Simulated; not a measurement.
# GaC (doublet): trial inputs and their diagnosis

3 inputs are run for GaC (doublet) as typed; the log has to tell whether the result can be used and what must change.

Computed with an electronic-structure code, Gaussian basis. Level: the settings change from run to run.

21 further runs of the same task are left out: 1 for a known fault of the program, 9 that didn't finish, 11 set aside as unsound or not needed.

### 1 The geometry

The geometry is a PBE0/def2-TZVP stationary point (not a proven minimum). No spin-orbit coupling is included. The filled d shell of Ga may be among the frozen orbitals whatever the setting's name suggests; the logs give the count.

2 atoms, charge 0, spin multiplicity 2.

Atoms are counted from 1 here; the program's logs count them from 0.

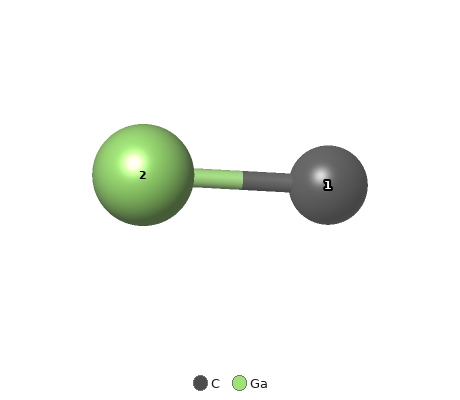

The structure; carbon dark grey, gallium green; atoms are numbered from 1 in the order of the file.

### 2 Try 1

Contents of in.yaml:

```yaml
crystal:
  periodic: [false, false, false]
  atoms:
    - {symbol: C, position_ang: [0.000000, 0.000000, 0.000000]}
    - {symbol: Ga, position_ang: [0.000000, 0.000000, 1.987400]}
basis:
  gaussian: {orbitals: def2-mTZVP}
magnetization: {spin_polarized: false, initial_magnetization: 1}
correlation: {active_space: {window: {electrons: 1, orbitals: 3}, states: [{multiplicity: 2, weights: [0.5, 0.5, 1, 1]}], root: 0}}
accuracy: high
output: {forces: true}
```

Command:

```console
$ dft run in.yaml --threads 1 --pin off --events-out ev --progress --plain --max-ram 2393MiB
```

Log:

```text
Functional definition: HF
  name "HF"
  cite "Fock, Z. Phys. 61, 126 (1930) doi:10.1007/BF01340294"
  parent pbe
  exchange = exact_x
  correlation = 0
906 factors; integrals over basis functions are off by at most 4.6e-9 eV
mean field evaluation 1: about -53356.7479 eV, gradient 1.8e1 eV
mean field evaluation 2: about -53356.7527 eV, gradient 1.8e1 eV
mean field evaluation 4: about -53358.2400 eV, gradient 2.9e0 eV
mean field evaluation 8: about -53358.4462 eV, gradient 2.6e-1 eV
mean field evaluation 16: about -53358.4465 eV, gradient 2.5e-8 eV
mean field evaluation 32: about -53359.2603 eV, gradient 4.5e-5 eV
mean field evaluation 64: about -53358.4501 eV, gradient 5.8e-2 eV
mean field evaluation 96: about -53358.8610 eV, gradient 1.5e-8 eV
mean field evaluation 128: about -53358.4213 eV, gradient 4.5e0 eV
mean field evaluation 160: about -53359.2627 eV, gradient 2.6e-3 eV
mean field -53359.26029594 eV, -1960.9166476702 hartree, gradient 2.7e-8 eV, S^2 0.750000; 14 other end points of the search recorded, 0 dependent functions left out
reference -53359.26029594 eV, -1960.9166476702 hartree; 19, 18 occupied and 36, 37 virtual orbitals, 906 factors
Error: 4 states are sought, and the space of determinants holds 3 states of this symmetry and spin
```

Wall time 4.2 s (1 thread of Arm Neoverse V1, shared host).

**Diagnosis.** The run stopped with an error. It says: «4 states are sought, and the space of determinants holds 3 states of this symmetry and spin». Cure: ask for fewer states or enlarge the space.

### 3 Try 2

Contents of in.yaml:

```yaml
crystal:
  periodic: [false, false, false]
  atoms:
    - {symbol: C, position_ang: [0.300000, 0.000000, 2.287400]}
    - {symbol: Ga, position_ang: [0.000000, 0.000000, 1.987400]}
basis:
  gaussian: {orbitals: STO-3G}
magnetization: {spin_polarized: false, initial_magnetization: 1}
correlation: {active_space: {window: {electrons: 1, orbitals: 3}}}
scf: {lower_state_search: off}
```

Launched as before.

Log, shortened:

```text
Functional definition: HF
  name "HF"
  cite "Fock, Z. Phys. 61, 126 (1930) doi:10.1007/BF01340294"
  parent pbe
[...]
252 factors; integrals over basis functions are off by at most 4.1e-5 eV
[...]
a density is far from that of the atoms, so the factors are made again for it
273 factors; integrals over basis functions are off by at most 7.3e-6 eV
[...]
mean field -52000.10970155 eV, -1910.9687845918 hartree, gradient 1.7e-6 eV, S^2 0.750000; 1 other end points of the search recorded, 0 dependent functions left out
reference -52000.10970155 eV, -1910.9687845918 hartree; 19, 18 occupied and 4, 5 virtual orbitals, 273 factors
state -52000.10970155 eV, -1910.9687845918 hartree
Total energy: -52000.10970155 eV, -1910.9687845918 hartree
Checks for a lower state left out: stability, starts, cluster_reference, orbital_swaps, neighbouring_geometries, increment
```

Wall time 0.18 s (1 thread of Arm Neoverse V1, shared host).

**Diagnosis.** The run converged, which proves nothing about the input. One atom lies on top of another. The shortest distance is 0.42 Å, against 1.99 Å in the geometry of step 1. Its energy belongs to another geometry. Fix: restore its position.

### 4 Try 3

Contents of in.yaml:

```yaml
crystal:
  periodic: [false, false, false]
  atoms:
    - {symbol: C, position_ang: [0.000000, 0.000000, 0.000000]}
    - {symbol: Ga, position_ang: [0.000000, 0.000000, 1.987400]}
basis:
  gaussian: {orbitals: 6-31G}
magnetization: {spin_polarized: false, initial_magnetization: 1}
correlation: {method: caspt2, electrons: outside_noble_gas}
```

Same command.

Log:

```text
Error: YAML parse error: error: line 9 column 23: unknown variant `caspt2`, expected one of mp2, rpa, ccsd, ccsd_t, bccd, bccd_t, ccsdt, ccsdt_q, ccsdt_q_b, ccsdtq, fci, sc_nevpt2, fic_nevpt4_sd, fic_mrcisd_q, fic_mrcisd_q_relaxed
 --> <input>:9:23
  |
7 |   gaussian: {orbitals: 6-31G}
8 | magnetization: {spin_polarized: false, initial_magnetization: 1}
9 | correlation: {method: caspt2, electrons: outside_noble_gas}
  |                       ^ unknown variant `caspt2`, expected one of mp2, rpa, ccsd, ccsd_t, bccd, bccd_t, ccsdt, ccsdt_q, ccsdt_q_b, ccsdtq, fci, sc_nevpt2, fic_nevpt4_sd, fic_mrcisd_q, fic_mrcisd_q_relaxed
```

Run time: 0.03 s. Hardware: 1 thread of Arm Neoverse V1, shared host.

What is wrong: The run was refused. The method's name isn't one that the program knows. Cure: name one from the list in the message.

### 5 How the runs ended

```tsv
try	level	ended	cause	time
1	CASSCF(1,3)/def2-mTZVP	stopped by an error	4 states are sought, and the space of determinants holds 3 states of this symmetry and spin	4.2 s
2	CASSCF(1,3)/STO-3G	converged	one atom lies on top of another	0.18 s
3	'caspt2'/6-31G	refused	the method's name isn't one that the program knows	0.03 s
```

1 stopped by an error, 1 converged, 1 refused. The input that converges on a wrong geometry or spin is the dangerous one: no error points at it, so geometry and ⟨S²⟩ have to be checked.
